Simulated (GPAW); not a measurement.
# X-ray absorption near the O K edge of SrNbO₃ beside the emission into the same level

SrNbO₃ in the cubic space group Pm3̄m; a = 4.070 Å. Nearest to the absorbing atom are two Nb at 2.03 Å. GPAW gave the spectrum, with LDA and dipole transitions into the empty bands. The core level stays filled, so the final states are those of the ground state. Each line is drawn as a Gaussian of 0.9 eV full width that widens to 3.5 eV at 25 eV.

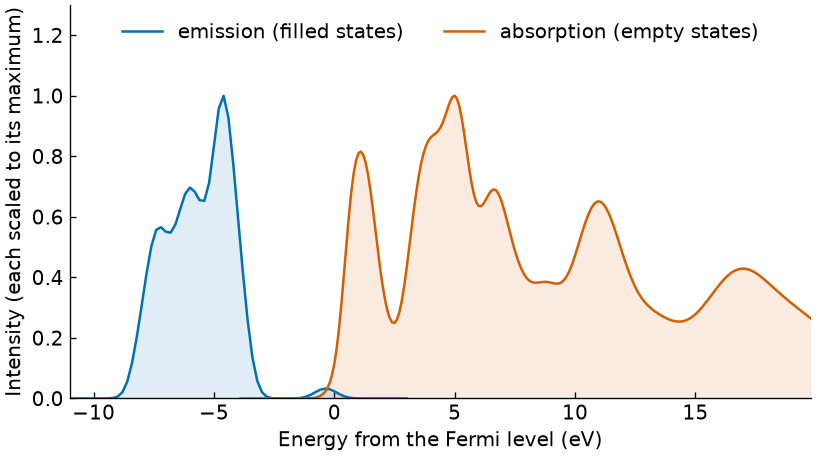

The emission is strongest 4.6 eV below the Fermi level, the absorption 5.0 eV above it. There is no gap on the mesh used, so the filled and empty parts meet. Both parts show the p character at the O atom: emission that of the filled bands, absorption that of the empty ones. Such bands belong to the neighbours as well. The missing core hole would change the absorption, in the first few eV most of all. The cell is a computed one, so distances may differ a little from measured ones.

Wall times of the underlying runs (GPAW, LDA, SrNbO3, 5 atoms, cutoff 500 eV), all on 2 MPI ranks of Arm Neoverse V2, shared host:

| run | k-mesh | spectrum's k-mesh | empty bands | wall time |
| --- | --- | --- | --- | --- |
| SCF | 6×6×6 | – | – | 18 s |
| core-level spectrum | 8×8×8 | 6×6×6 | 48 | 59 s |
